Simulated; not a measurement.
Geometry relaxation of Cu

System: Cu (6 atoms in the cell).
Method: DFT PBEsol, scalar-relativistic, plane waves, PAW, no spin polarisation.

The structure derives from a Materials Project entry. It belongs to a series of runs on one base structure; here: 0 of 6 Cu sites taken by Mg, cell and atoms relaxed. Figures and captions count atoms from 1; the log counts them from 0 in places.

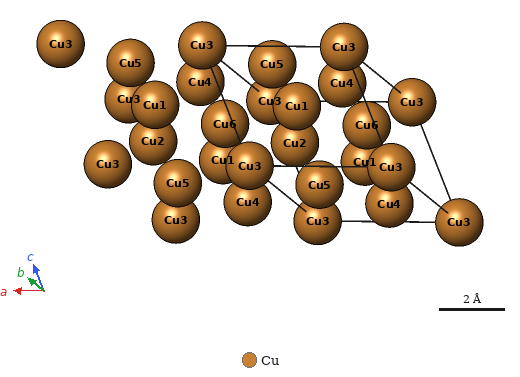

Figure 1. The input geometry (spheres-only view of the cell of the calculation, repeated 2 × 1 × 1, seen at an oblique angle; atoms are numbered from 1 in the order of the input).

Input
```yaml
crystal:
  lattice:
    - [3.5634123785, 1.7817061892, -1.7817061892]
    - [1.7817061892, 3.5634123785, 1.7817061892]
    - [3.5634123785, -1.7817061892, 1.7817061892]
  atoms:
    - { symbol: Cu, position: [0.5, 0.0, 0.5] }
    - { symbol: Cu, position: [0.8333333333, 0.3333333333, 0.5] }
    - { symbol: Cu, position: [0.0, 0.0, 0.0] }
    - { symbol: Cu, position: [0.3333333333, 0.3333333333, 0.0] }
    - { symbol: Cu, position: [0.6666666667, 0.6666666667, 0.0] }
    - { symbol: Cu, position: [0.1666666667, 0.6666666667, 0.5] }
basis:
  ecutwfc: 420
kpoints:
  mp_grid: { grid: [10, 10, 8] }
hamiltonian:
  xc: pbesol
scf:
  occupations: { method: gaussian, width: 0.1 }
output:
  forces: true
  stress: true
  eigenvalues: true
relax:
  adjacent_minimum: "off"
  f_tol: 0.015
  max_steps: 60
  cell: { stress_tol: 0.15 }
```

Machine: 1 thread of Intel Xeon (Granite Rapids), 176 GiB of memory available, shared host.

Launch command:
```bash
dft run input.yaml --threads 1 --pin off --max-ram 2560MiB --backend cpu --events-out ev --progress --plain --runs-dir out
```

What the program printed
```
Engine: dft, x86_64-unknown-linux-gnu
Pseudopotentials: kind: paw
Pseudopotential: Cu, paw, valence charge 19, recommended cutoff 420 eV (normal), Cu.paw
Functional definition: PBEsol
  exchange = pbesol_x
  correlation = pbesol_c
Crystal: 6 atoms, lattice volume = 67.872 Å³
Basis set: ecut = 420 eV, 1337 PW (Γ), exchange–correlation on 60×60×60 points (8 copies of the dense FFT grid, shifted against one another)
Bands: 69, of which v1, the nominal top of the filled ones, is band 57 counted from 1 (56 counted from 0)
Symmetry: 24 space group operations
Space group: Fm-3m (ITA 225), of the structure as read, at distance tolerance 4.1e-5 Å
k-points: 227 of 800
Non-local potential: Cu, projectors of the file, l = 0: 3, l = 1: 2, l = 2: 3, l = 3: 1
PAW form: soft (Blöchl's): semilocal exchange-correlation on the pseudo side does not see the compensation charge
PAW frozen core: Cu, regenerated for the run's functional, and the local potential with it (the file was generated under x = pbe(κ = 0.804, μ = 0.2195149727645171), c = pbe(β = 0.06672455060314922))
PAW one-centre angular grid: Cu, 590 points (default); XC on 64 Gauss nodes
Initial density: superposition of atomic densities (neutral atoms: chi_scale 0, normalization atom), corrected by the library's trained network
Initial wavefunctions: pseudopotential atomic-orbital guess
Functional: x = pbesol(κ = 0.804, μ = 0.12345679012345678), c = pbesol(β = 0.046)
SCF iter   1: F=—  HF=-39532.675837 eV  |F-HF|=—  |Δ(HF+E_count)|=         —  Δρ=2.05e-2  dr2=1.46e-1  ethr=1.77e-3  ⟨swp⟩=4.9  Hψ=50890  notcnv=0  defer=431
preconditioner: auto → Kerker (q_TF=auto, 2.975 Å⁻¹)  [metal: Δε(μ)=0.022 eV  Ē_g=10.664 eV  σ=0.100 eV  W_gap=0.12  n_scr=26 (ndim 8)  ℏωp=36.6 eV  f_vac=0.000  D(μ)=1.77/eV (n_scr^D=12)]
SCF iter   2: F=—  HF=-39532.643186 eV  |F-HF|=—  |Δ(HF+E_count)|=   3.27e-2  Δρ=2.22e-3  dr2=2.15e-3  ethr=1.28e-4  ⟨swp⟩=2.0  Hψ=26130  notcnv=0  defer=1268
SCF iter   3: F=—  HF=-39532.641883 eV  |F-HF|=—  |Δ(HF+E_count)|=   1.30e-3  Δρ=2.26e-3  dr2=2.23e-3  ethr=1.89e-6  ⟨swp⟩=2.3  Hψ=24553  notcnv=0  defer=1268
SCF iter   4: F=—  HF=-39532.641042 eV  |F-HF|=—  |Δ(HF+E_count)|=   8.41e-4  Δρ=2.34e-4  dr2=1.21e-5  ethr=1.89e-6  ⟨swp⟩=2.0  Hψ=18674  notcnv=0  defer=1268
SCF iter   5: F=—  HF=-39532.641093 eV  |F-HF|=—  |Δ(HF+E_count)|=   5.04e-5  Δρ=5.49e-5  dr2=1.42e-6  ethr=1.06e-8  ⟨swp⟩=2.0  Hψ=27352  notcnv=0  defer=1268
SCF iter   6: F=-39532.641097 eV  HF=-39532.641098 eV  |F-HF|=5.15e-9  |Δ(HF+E_count)|=   4.90e-6  Δρ=9.56e-6  dr2=4.48e-8  ethr=8.77e-11  ⟨swp⟩=6.9  Hψ=76570  notcnv=0
SCF 1 converged in 6 iterations: F = -39532.641097 eV  dr2 = 4.48e-8
  greatest PAW one-centre occupation: 1.000 electrons in one spin orbital (limit 2), on the Cu atom at site 5 (counted from 0), in its partial waves of l = 0
relax step   1: F+E_penalty+E_count = -39532.64109750 eV  Δ(F+E_penalty+E_count) = +0.000e0 eV  max|allowed force component| = 3.818e-26 eV/Å  Δτ_max = 0.0000 Å  P = +0.041 GPa  Ω = 67.872 Å³  (6 SCF iters, dr2 threshold 1.00e-7 eV, accepted)
Crystal: 6 atoms, lattice volume = 67.880 Å³
Initial density: handed on by an earlier stage of this run
Initial wavefunctions: those handed on with the density
iter 1 solved again at ethr=1.08e-9 eV; its pass at ethr=3.10e-3 eV (dr2=1.23e-6 eV) is discarded
SCF iter   1: F=—  HF=-39532.641107 eV  |F-HF|=—  |Δ(HF+E_count)|=         —  Δρ=5.03e-5  dr2=8.75e-7  ethr=1.08e-9  ⟨swp⟩=2.7  Hψ=58447  notcnv=0
preconditioner: auto → Kerker (q_TF=auto, 2.975 Å⁻¹)  [metal: Δε(μ)=0.017 eV  Ē_g=10.747 eV  σ=0.100 eV  W_gap=0.10  n_scr=26 (ndim 8)  ℏωp=36.6 eV  f_vac=0.000  D(μ)=1.68/eV (n_scr^D=12)]
iter 2 did not close the SCF: its close was put off for the readings that it lacked (scf_convergence_deferred on its scf_iter line)
SCF iter   2: F=-39532.641112 eV  HF=-39532.641112 eV  |F-HF|=3.17e-8  |Δ(HF+E_count)|=   4.88e-6  Δρ=1.51e-5  dr2=6.26e-8  ethr=7.68e-10  ⟨swp⟩=2.0  Hψ=21747  notcnv=0
iter 3 did not close the SCF: its close was put off for the readings that it lacked (scf_convergence_deferred on its scf_iter line)
SCF iter   3: F=-39532.641112 eV  HF=-39532.641112 eV  |F-HF|=1.08e-8  |Δ(HF+E_count)|=   1.93e-8  Δρ=8.31e-6  dr2=2.45e-8  ethr=5.50e-11  ⟨swp⟩=2.0  Hψ=22408  notcnv=0
iter 4 did not close the SCF: its close was put off for the readings that it lacked (scf_convergence_deferred on its scf_iter line)
SCF iter   4: F=-39532.641112 eV  HF=-39532.641112 eV  |F-HF|=2.26e-10  |Δ(HF+E_count)|=  3.93e-10  Δρ=2.10e-6  dr2=1.66e-9  ethr=2.15e-11  ⟨swp⟩=2.0  Hψ=22228  notcnv=0
iter 5 did not close the SCF: its close was put off for the readings that it lacked (scf_convergence_deferred on its scf_iter line)
SCF iter   5: F=-39532.641112 eV  HF=-39532.641112 eV  |F-HF|=2.91e-11  |Δ(HF+E_count)|=  2.55e-10  Δρ=3.74e-7  dr2=5.65e-11  ethr=1.45e-12  ⟨swp⟩=2.4  Hψ=25768  notcnv=0
SCF iter   6: F=-39532.641112 eV  HF=-39532.641112 eV  |F-HF|=7.28e-12  |Δ(HF+E_count)|=  5.82e-11  Δρ=1.43e-7  dr2=1.07e-11  ethr=1.00e-12  ⟨swp⟩=1.3  Hψ=32580  notcnv=0
the search or the solves at the SCF's close seem to have found levels that the self-consistency loop had missed (the run counts 1). By its estimate they hold under 1e-12 electrons; where the run keeps them, the occupations were computed again with them
SCF 2 converged in 6 iterations: F = -39532.641112 eV  dr2 = 1.07e-11
relax step   2: F+E_penalty+E_count = -39532.64111157 eV  Δ(F+E_penalty+E_count) = -1.408e-5 eV  max|allowed force component| = 2.577e-28 eV/Å  Δτ_max = 0.0000 Å  P = +0.021 GPa  Ω = 67.880 Å³  energy of the carried Pulay correction = -6.257e-6 eV  (6 SCF iters, dr2 threshold 6.93e-8 eV, accepted)
Initial wavefunctions: pseudopotential atomic-orbital guess (no wavefunctions were taken with the density)
iter 1 solved again at ethr=7.68e-10 eV; its pass at ethr=3.10e-3 eV (dr2=8.76e-7 eV) is discarded
SCF iter   1: F=—  HF=-39532.641113 eV  |F-HF|=—  |Δ(HF+E_count)|=         —  Δρ=6.99e-7  dr2=6.56e-11  ethr=7.68e-10  ⟨swp⟩=4.0  Hψ=104272  notcnv=0
iter 2 did not close the SCF: its close was put off for the readings that it lacked (scf_convergence_deferred on its scf_iter line)
SCF iter   2: F=-39532.641118 eV  HF=-39532.641118 eV  |F-HF|=7.28e-12  |Δ(HF+E_count)|=   5.07e-6  Δρ=4.36e-7  dr2=2.19e-11  ethr=1.00e-12  ⟨swp⟩=2.1  Hψ=28651  notcnv=0
iter 3 did not close the SCF: its close was put off for the readings that it lacked (scf_convergence_deferred on its scf_iter line)
SCF iter   3: F=-39532.641118 eV  HF=-39532.641118 eV  |F-HF|=8.00e-11  |Δ(HF+E_count)|=  2.91e-11  Δρ=3.96e-7  dr2=5.64e-11  ethr=1.00e-12  ⟨swp⟩=1.0  Hψ=15663  notcnv=0
iter 4 did not close the SCF: its close was put off for the readings that it lacked (scf_convergence_deferred on its scf_iter line)
SCF iter   4: F=-39532.641118 eV  HF=-39532.641118 eV  |F-HF|=7.28e-12  |Δ(HF+E_count)|=  1.46e-11  Δρ=1.46e-7  dr2=8.21e-12  ethr=1.00e-12  ⟨swp⟩=1.0  Hψ=15663  notcnv=0
iter 5 did not close the SCF: its close was put off for the readings that it lacked (scf_convergence_deferred on its scf_iter line)
SCF iter   5: F=-39532.641118 eV  HF=-39532.641118 eV  |F-HF|=1.46e-11  |Δ(HF+E_count)|=    0.00e0  Δρ=1.93e-8  dr2=1.35e-13  ethr=1.00e-12  ⟨swp⟩=1.0  Hψ=15663  notcnv=0
SCF iter   6: F=-39532.641118 eV  HF=-39532.641118 eV  |F-HF|=0.00e0  |Δ(HF+E_count)|=    0.00e0  Δρ=2.86e-8  dr2=2.63e-13  ethr=1.00e-12  ⟨swp⟩=1.0  Hψ=32310  notcnv=0
SCF 3 converged in 6 iterations: F = -39532.641118 eV  dr2 = 2.63e-13
relax step   3: F+E_penalty+E_count = -39532.64111774 eV  Δ(F+E_penalty+E_count) = -6.166e-6 eV  max|allowed force component| = 2.742e-28 eV/Å  Δτ_max = 0.0000 Å  P = +0.021 GPa  Ω = 67.880 Å³  stress off target by 1.11e-1 GPa  SCF on the basis re-selected at this cell (its energy is not comparable with the rows above)  (6 SCF iters)
```

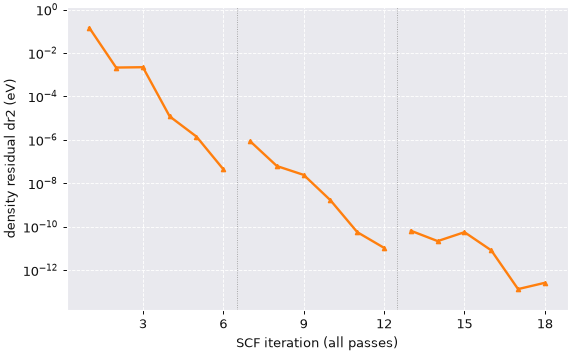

Figure 2. Convergence of the self-consistent field: density residual dr2 against the SCF iteration. The dotted lines part the SCF passes of the relaxation: geometry steps, rejected trials and re-solves on a re-selected basis. The passes take 6, 6 and 6 iterations.

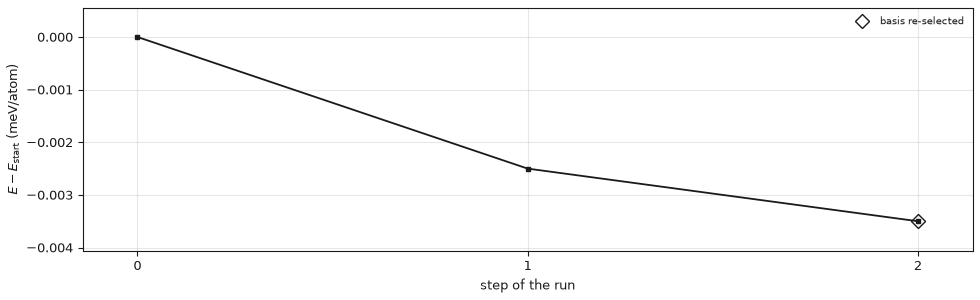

Figure 3. Progress of the relaxation, step by step (the first geometry is step 0 here and step 1 in the log). Over 1 geometry step the energy falls by next to nothing (0.0 meV per atom). All forces vanish by symmetry, so only the cell relaxes. The pressure goes from 0.04 to 0.02 GPa. No atom moves by more than 0.005 Å relative to the cell. The space group stays Fm-3m (No. 225). A last SCF at the same geometry on a re-selected plane-wave basis shifts the energy by next to nothing (0.0 meV per atom).

```
basis re-selected at this cell: Δ(F+E_penalty+E_count) = -6.166e-6 eV, ΔP = -0.000 GPa vs the last step (what re-selecting the basis moved, of the pressure what is left beyond the Pulay correction that the steps carried, after the strain that the cell walked since its last selection, with what the two solves' SCF thresholds leave and, on support functions, any second-order correction that the steps lacked; it is no measure of the basis error at this ecutwfc). This SCF's stress stands 1.11e-1 GPa from its target on what of the cell is left free (relax.cell.stress_tol is 1.50e-1 GPa) and its largest allowed force component is 2.74e-28 eV/Å (relax.f_tol is 1.50e-2 eV/Å): within both
SCF converged after 6 iterations
Free energy (F): -39532.641118 eV
Harris-Foulkes:  -39532.641118 eV  (|F-HF|=0.00e0)
Internal energy: -39532.632705 eV  (E = F + TS)
E sigma→0 (E₀):  -39532.636911 eV
Entropy (-TS):   -0.008413 eV (-1.402 meV/atom)
Fermi energy:    17.545743 eV
--- Per-component energies (eV) ---
  E_band       = -2073.169656
  E_kinetic    = 1803.881428
  E_local      = -23819.781837  (includes V_loc(G=0)·N_el)
  E_nonlocal   = 2346.326294
  E_hartree    = 10491.129924
  E_xc         = -536.436045
  E_vxc        = -695.373435  (∫ρ·V_xc dr)
  E_paw        = -9754.751186  (= ΣΔE_a)
  E_vpaw       = -2690.483359  (= ΣTr[D̂ρ^β])
  E_aug_tail   = 0.001306  (compensation charges beyond the density's cutoff)
  E_ewald      = -20064.239802
  E_core_change = 1.237213  (= ΣΔE_core)
  E_smearing   = -0.008413  (= −TS)
  E_closure    = 0.000000  (closes the sum)
  Σ components = -39532.641118   (vs F -39532.641118, Δ=0.00e0)
--- Forces (eV/Å), atoms counted from 1 ---
  atom   1  Cu     0.00000000     0.00000000    -0.00000000
  atom   2  Cu    -0.00000000     0.00000000     0.00000000
  atom   3  Cu    -0.00000000     0.00000000     0.00000000
  atom   4  Cu    -0.00000000     0.00000000    -0.00000000
  atom   5  Cu     0.00000000     0.00000000     0.00000000
  atom   6  Cu    -0.00000000     0.00000000     0.00000000
  max |Σ_I F_I| component: 6.40e-28 eV/Å
--- Stress (GPa, compression-positive) ---
        0.082915      -0.038194       0.038194
       -0.038194      -0.010680      -0.018261
        0.038194      -0.018261      -0.010680
  P = ⅓ Tr σ = 0.0205 GPa (0.205 kbar)
--- Band table (eV; the first three rows and the last of 227) ---
  k-point 0: bands = ["-94.8312", "-94.8142", "-94.8099", "-94.8099", "-94.8099", "-94.8099", "-52.4101", "-52.3832", "-52.3832", "-52.3713", "-52.3713", "-52.3694", "-52.3694", "-52.3528", "-52.3528", "-52.3195", "-52.3195", "-52.3146", "-52.3146", "-52.3028", "-52.3018", "-52.2836", "-52.2825", "-52.2814", "7.7462", "12.1724", "13.2730", "13.2730", "13.3998", "13.3998", "13.4296", "13.4296", "13.4417", "13.4417", "14.0401", "14.0401", "14.2290", "14.2290", "14.3546", "14.3557", "14.3883", "14.3902", "14.3909", "15.1297", "15.1297", "15.2098", "15.2098", "15.2910", "15.2923", "15.6882", "15.6882", "15.8694", "15.8694", "15.9052", "15.9069", "16.3109", "20.8579", "20.8579", "21.1421", "21.1421", "21.4831", "22.4850", "22.4850", "23.5690", "23.5690", "26.2820", "26.2820", "29.5226", "29.5226"]
  k-point 1: bands = ["-94.8306", "-94.8148", "-94.8099", "-94.8099", "-94.8099", "-94.8099", "-52.4052", "-52.3811", "-52.3811", "-52.3782", "-52.3782", "-52.3613", "-52.3613", "-52.3565", "-52.3565", "-52.3179", "-52.3179", "-52.3160", "-52.3160", "-52.3020", "-52.3011", "-52.2863", "-52.2843", "-52.2833", "7.8932", "12.0782", "13.3041", "13.3041", "13.3500", "13.3500", "13.4387", "13.4387", "13.4414", "13.4414", "14.1034", "14.1034", "14.1743", "14.1743", "14.3563", "14.3747", "14.3758", "14.4188", "14.4192", "15.1483", "15.1483", "15.1779", "15.1779", "15.2795", "15.2807", "15.7054", "15.7520", "15.7520", "15.8200", "15.8200", "15.8581", "15.8597", "20.9263", "20.9263", "21.0298", "21.0298", "22.4612", "22.7889", "22.7889", "23.1816", "23.1816", "26.9657", "26.9657", "27.9141", "27.9141"]
  k-point 2: bands = ["-94.8287", "-94.8167", "-94.8099", "-94.8099", "-94.8099", "-94.8099", "-52.3914", "-52.3828", "-52.3828", "-52.3753", "-52.3753", "-52.3647", "-52.3647", "-52.3539", "-52.3539", "-52.3187", "-52.3187", "-52.3155", "-52.3155", "-52.3003", "-52.3000", "-52.2990", "-52.2864", "-52.2853", "8.3275", "11.6986", "13.2879", "13.2879", "13.3724", "13.3724", "13.4368", "13.4368", "13.4409", "13.4409", "14.0700", "14.0700", "14.2048", "14.2048", "14.2686", "14.4295", "14.4306", "14.4907", "14.4912", "14.7496", "15.1383", "15.1383", "15.1933", "15.1933", "15.2594", "15.2603", "15.7191", "15.7191", "15.7287", "15.7300", "15.8464", "15.8464", "20.8871", "20.8871", "21.0850", "21.0850", "22.6263", "22.6263", "23.3784", "23.3784", "24.6261", "26.6169", "26.6169", "28.4541", "28.4541"]
  k-point 226: bands = ["-94.8210", "-94.8175", "-94.8155", "-94.8128", "-94.8091", "-94.8091", "-52.3837", "-52.3824", "-52.3816", "-52.3756", "-52.3688", "-52.3641", "-52.3566", "-52.3555", "-52.3271", "-52.3233", "-52.3232", "-52.3175", "-52.3156", "-52.3150", "-52.3044", "-52.2985", "-52.2978", "-52.2937", "10.4022", "11.4804", "12.0441", "12.5198", "13.0542", "13.2095", "13.3009", "13.4028", "13.4049", "13.8177", "13.8366", "14.0393", "14.2562", "14.2629", "14.3304", "14.4345", "14.5109", "14.5258", "14.6038", "14.7999", "14.8313", "15.1725", "15.2897", "15.3124", "15.3702", "15.3777", "15.6170", "15.6950", "15.8754", "15.8894", "15.9033", "16.1751", "16.4807", "17.1326", "21.7455", "22.4215", "22.9210", "23.4545", "26.0227", "26.1143", "26.3644", "26.9754", "28.3522", "29.3863", "31.0237"]
--- Relaxed structure (2 steps of the walk, 2 accepted, 1 SCFs on fresh bases) ---
  F+E_penalty+E_count = -39532.64111774 eV   max|allowed force component| = 2.742e-28 eV/Å   (the final SCF, on the basis selected at the relaxed cell)
  cell:  # Å, volume = 67.8801 Å³
    - [3.56397221859993, 1.7813100224620082, -1.7813100224619958]
    - [1.7819861092749676, 3.562906696422317, 1.7815966739103208]
    - [3.5646917797374225, -1.7820295835661724, 1.7820295836328572]
  atoms:
    - { symbol: Cu, position: [0.49999999999999994, 6.708500942254059e-18, 0.5] }
    - { symbol: Cu, position: [0.8333333333333333, 0.3333333333333333, 0.5000000000000001] }
    - { symbol: Cu, position: [-4.124707304992286e-37, 8.366704865045516e-37, -5.864512747177347e-39] }
    - { symbol: Cu, position: [0.3333333333333333, 0.3333333333333333, 4.1167495302453505e-17] }
    - { symbol: Cu, position: [0.6666666666666666, 0.6666666666666666, 1.1348886240492018e-16] }
    - { symbol: Cu, position: [0.16666666666666652, 0.6666666666666665, 0.5000000000000001] }
```

Trajectory as extended XYZ (Å, eV, eV/Å), 3 frames, from step=1 to step=3
```
6
Lattice="3.5634 1.7817 -1.7817 1.7817 3.5634 1.7817 3.5634 -1.7817 1.7817" Properties=species:S:1:pos:R:3:forces:R:3 step=1 energy=-39532.64110 pressure_GPa=0.04
Cu    3.5634    0.0000    0.0000    0.0000   0.0000   0.0000
Cu    5.3451    1.7817    0.0000    0.0000   0.0000   0.0000
Cu    0.0000    0.0000    0.0000    0.0000   0.0000   0.0000
Cu    1.7817    1.7817    0.0000    0.0000   0.0000   0.0000
Cu    3.5634    3.5634    0.0000    0.0000   0.0000   0.0000
Cu    3.5634    1.7817    1.7817    0.0000   0.0000   0.0000
6
Lattice="3.5640 1.7813 -1.7813 1.7820 3.5629 1.7816 3.5647 -1.7820 1.7820" Properties=species:S:1:pos:R:3:forces:R:3 step=2 energy=-39532.64111 pressure_GPa=0.02
Cu    3.5643   -0.0004    0.0004    0.0000   0.0000   0.0000
Cu    5.3463    1.7810    0.0005    0.0000   0.0000   0.0000
Cu    0.0000    0.0000    0.0000    0.0000   0.0000   0.0000
Cu    1.7820    1.7814    0.0001    0.0000   0.0000   0.0000
Cu    3.5640    3.5628    0.0002    0.0000   0.0000   0.0000
Cu    3.5643    1.7811    1.7819    0.0000   0.0000   0.0000
6
Lattice="3.5640 1.7813 -1.7813 1.7820 3.5629 1.7816 3.5647 -1.7820 1.7820" Properties=species:S:1:pos:R:3:forces:R:3 step=3 energy=-39532.64112 pressure_GPa=0.02
Cu    3.5643   -0.0004    0.0004    0.0000   0.0000   0.0000
Cu    5.3463    1.7810    0.0005    0.0000   0.0000   0.0000
Cu    0.0000    0.0000    0.0000    0.0000   0.0000   0.0000
Cu    1.7820    1.7814    0.0001    0.0000   0.0000   0.0000
Cu    3.5640    3.5628    0.0002    0.0000   0.0000   0.0000
Cu    3.5643    1.7811    1.7819    0.0000   0.0000   0.0000
```

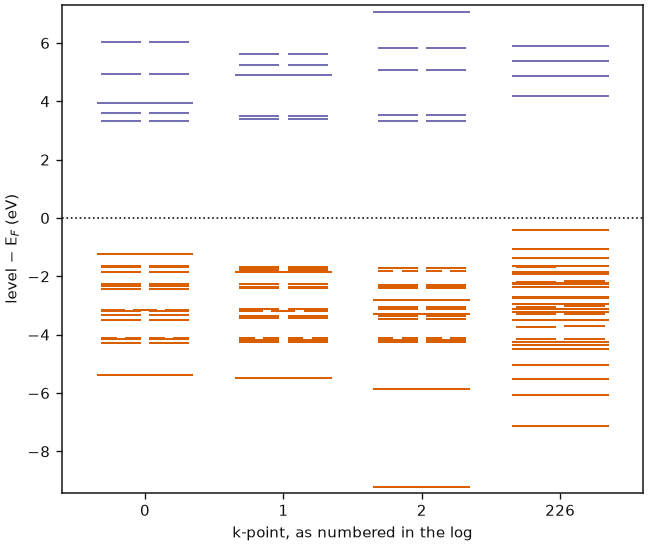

Figure 4. Kohn–Sham levels near the Fermi level (dotted) at the few k-points that the log prints; levels within 0.02 eV of each other stand side by side. The system is metallic on the full mesh.

Results in brief

```tsv
quantity	value
outcome	converged
space group (tolerance 0.01 Å)	Fm-3m (225)
electrons treated	114
free energy	−39532.6411 eV
Fermi energy	17.546 eV
gap on the k-point mesh	none (metallic)
pressure	0.02 GPa
final volume	67.88 Å³
largest force (length of the vector) at the end	under 0.001 eV/Å
final cell	a = 4.364 Å, b = 4.364 Å, c = 4.366 Å, α = 80.40°, β = 70.51°, γ = 60.00°
wall time	97 s
peak memory	0.96 GiB
```
